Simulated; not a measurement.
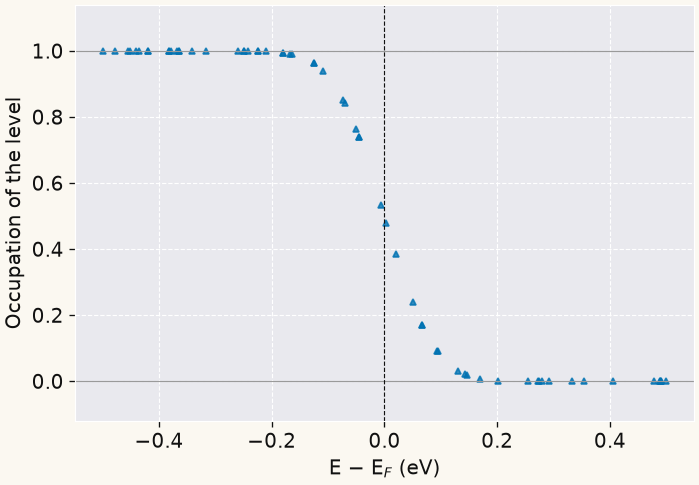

Occupations of the one-electron levels of the k mesh against their energy, from a run on ZrC, space group Fm-3m (No. 225), 2 atoms in the cell, with the program.

### Which smearing scheme was used (Fermi-Dirac, Gaussian, Methfessel-Paxton or cold), and about what width?

Gaussian smearing with a width of 0.1 eV. The occupations stay between 0 and 1 and die off fast, as an error function; the slope at the Fermi level is 1/(√π × width).

Cost: the run behind this (2 atoms in its input) took 3.2 min (wall time) on one thread of Arm Neoverse V1. The host was shared, and the program was a development build.
